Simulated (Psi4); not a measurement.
**SVWN5/cc-pVDZ run of C3H2N2 (malononitrile)**

Aim: the energy change on altering one bond length of C3H2N2 (malononitrile) at SVWN5/cc-pVDZ, from 2 runs. 

The calculation is run with Psi4 1.11.

**What was measured.**

NIST CCCBDB quotes, for the gas: dipole moment 3.73 D.

The runs below are set against these values where they give the same quantity.

### 1 The system as given

The species is C3H2N2 (7 atoms), meant as a singlet with charge 0. As SMILES, `N#CCC#N`. The coordinates come from a PBE0-D4/def2-TZVP relaxation.

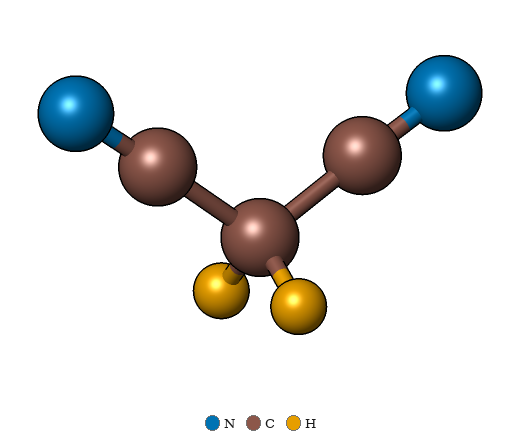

The structure, seen from a chosen angle (nitrogen blue, carbon brown, hydrogen amber).

### 2 The energy at SVWN5/cc-pVDZ

Input file c3h2n2.py:

```python
import psi4

psi4.set_memory('2200 MB')
psi4.set_num_threads(1)
psi4.core.set_output_file('c3h2n2.out', False)

mol = psi4.geometry("""
0 1
N     -0.585650    -2.221530     0.657900
C     -0.391150    -1.105540     0.475580
C     -0.162590     0.319800     0.272420
C      0.648110     0.600020    -0.906290
N      1.284310     0.847250    -1.828590
H      0.334090     0.732850     1.155760
H     -1.127130     0.827150     0.173200
symmetry c1
no_reorient
no_com
""")

psi4.set_options({
    'basis': 'cc-pVDZ',
    'puream': True,
    'e_convergence': 1e-09,
    'd_convergence': 1e-08,
    'scf_type': 'pk',
    'dft_radial_points': 99,
    'dft_spherical_points': 590,
})

energy_value, wavefunction = psi4.energy("scf", dft_functional={"name": "SVWN5", "x_functionals": {"LDA_X": {}}, "c_functionals": {"LDA_C_VWN": {}}}, return_wfn=True)
psi4.oeprop(wavefunction, "LOWDIN_CHARGES", "DIPOLE", "QUADRUPOLE", title="SCF")
print(f'scf energy: {energy_value:.10f} Eh')
```

Launch:

```console
$ python c3h2n2.py
```

c3h2n2.out:

```text
[...]
  Running in c1 symmetry.
[...]
  Nuclear repulsion =  125.494772489757111
[...]
  Multiplicity = 1
[...]
  Nalpha       = 17
  Nbeta        = 17
[...]
    Number of basis functions: 80
[...]
   @RKS iter   1:  -222.70999124287673   -2.68934e-01   9.79529e-03 DIIS/ADIIS
[...]
   @RKS iter  13:  -223.03382082625197   -7.67386e-13   5.15856e-10 DIIS
[...]
    Orbital Energies [Eh]
    ---------------------
    Doubly Occupied:
       1A    -13.888732     2A    -13.888723     3A     -9.894814
       4A     -9.855126     5A     -9.855097     6A     -0.860630
       7A     -0.848417     8A     -0.768566     9A     -0.548414
      10A     -0.501434    11A     -0.477267    12A     -0.342768
      13A     -0.338909    14A     -0.335870    15A     -0.327934
      16A     -0.322668    17A     -0.317214
[...]
  @RKS Final Energy:  -223.03382082625197
   => Energetics <=
    Nuclear Repulsion Energy =            125.4947724897571106
    One-Electron Energy =                -550.6813831516985829
    Two-Electron Energy =                 230.8840177363176451
    DFT Exchange-Correlation Energy =     -28.7312279006281450
    Empirical Dispersion Energy =           0.0000000000000000
    VV10 Nonlocal Energy =                  0.0000000000000000
    Total Energy =                       -223.0338208262519686
[...]
 Multipole Moments:
 ------------------------------------------------------------------------------------
     Multipole            Electronic (a.u.)      Nuclear  (a.u.)        Total (a.u.)
 ------------------------------------------------------------------------------------
 L = 1.  Multiply by 2.5417464519 to convert [e a0] to [Debye]
 Dipole X            :         -9.3261975            8.8133047           -0.5128928
 Dipole Y            :         18.3457477          -17.3368766            1.0088711
 Dipole Z            :         15.6287802          -14.7693624            0.8594178
 Magnitude           :                                                    1.4210837
 L = 2.  Multiply by 1.3450342976 to convert [e a0^2] to [Debye ang]
 Quadrupole XX       :        -89.4025802           67.5859275          -21.8166527
 Quadrupole XY       :        -76.4560402           73.7518272           -2.7042130
[...]
```

The script printed:

```text
scf energy: -223.0338208263 Eh
```

Wall time 14 s (1 thread of AMD EPYC 7R43 (Zen 3), shared host); peak memory 0.53 GiB.

### 3 The distorted shape, same level

Input file input.in:

```
memory 2200 mb

molecule {
  0 1
  N     -0.991019    -2.361647     1.247282
  C     -0.796519    -1.245657     1.064962
  C     -0.567959     0.179683     0.861802
  C      0.648110     0.600020    -0.906290
  N      1.284310     0.847250    -1.828590
  H     -0.071279     0.592733     1.745142
  H     -1.532499     0.687033     0.762582
  units angstrom
  symmetry c1
  no_reorient
  no_com
}

set {
  basis                cc-pVDZ
  reference            rks
  puream               true
  e_convergence        1e-09
  d_convergence        1e-08
  scf_type             pk
  dft_radial_points    99
  dft_spherical_points 590
}

result, w = energy('scf', dft_functional={"name": "SVWN5", "x_functionals": {"LDA_X": {}}, "c_functionals": {"LDA_C_VWN": {}}}, return_wfn=True)
```

Launch:

```console
$ psi4 -i input.in -o input.out -n 1
```

input.out:

```text
[...]
  Running in c1 symmetry.
[...]
  Nuclear repulsion =  113.799789361846280
[...]
  Multiplicity = 1
[...]
  Nalpha       = 17
  Nbeta        = 17
[...]
    Number of basis functions: 80
[...]
   @RKS iter   1:  -222.58785423866533   -5.61236e-01   1.01759e-02 DIIS/ADIIS
[...]
   @RKS iter  14:  -222.92611992549587   -6.76437e-12   4.86362e-09 DIIS
[...]
    Orbital Energies [Eh]
    ---------------------
    Doubly Occupied:
       1A    -13.904840     2A    -13.883791     3A     -9.928694
       4A     -9.868085     5A     -9.860957     6A     -0.867588
       7A     -0.839501     8A     -0.737462     9A     -0.503358
      10A     -0.461075    11A     -0.433734    12A     -0.357856
      13A     -0.344080    14A     -0.336940    15A     -0.325282
      16A     -0.324398    17A     -0.316705
[...]
  @RKS Final Energy:  -222.92611992549587
   => Energetics <=
    Nuclear Repulsion Energy =            113.7997893618462797
    One-Electron Energy =                -527.3618943074122853
    Two-Electron Energy =                 219.1779658809224145
    DFT Exchange-Correlation Energy =     -28.5419808608522558
    Empirical Dispersion Energy =           0.0000000000000000
    VV10 Nonlocal Energy =                  0.0000000000000000
    Total Energy =                       -222.9261199254958683
[...]
 Multipole Moments:
 ------------------------------------------------------------------------------------
     Multipole            Electronic (a.u.)      Nuclear  (a.u.)        Total (a.u.)
 ------------------------------------------------------------------------------------
 L = 1.  Multiply by 2.5417464519 to convert [e a0] to [Debye]
 Dipole X            :          6.5767105           -7.2734595           -0.6967490
 Dipole Y            :         23.6741217          -22.8973145            0.7768072
 Dipole Z            :         -7.5092403            8.6198194            1.1105791
 Magnitude           :                                                    1.5239011
[...]
```

Wall time 14 s (1 thread of AMD EPYC 7R43 (Zen 3), shared host); peak memory 0.52 GiB.

### 4 Outcome

Level: SVWN5/cc-pVDZ.

| quantity | value |
| --- | --- |
| first shape: total energy | -223.03382 Eh |
| first shape: dipole moment | 3.61 D |
| first shape: HOMO energy | -8.63 eV |
| first shape: LUMO energy | -1.45 eV |
| first shape: HOMO–LUMO gap | 7.18 eV |
| distorted shape: total energy | -222.92612 Eh |
| distorted shape: dipole moment | 3.87 D |
| distorted shape: HOMO energy | -8.62 eV |
| distorted shape: LUMO energy | -4.97 eV |
| distorted shape: HOMO–LUMO gap | 3.65 eV |
| energy change with the C3–C4 bond stretched from 1.458 to 2.187 Å | 2.931 eV |

With the C3–C4 bond stretched from 1.458 to 2.187 Å the energy rises by 2.93 eV (68 kcal/mol). The first shape isn't relaxed at this level, so the change isn't measured from a minimum. A restricted reference can't describe the breaking bond well at this length. Experiment gives 3.73 D for the dipole moment (NIST CCCBDB), so the computed value is 0.12 D (3 %) too low.
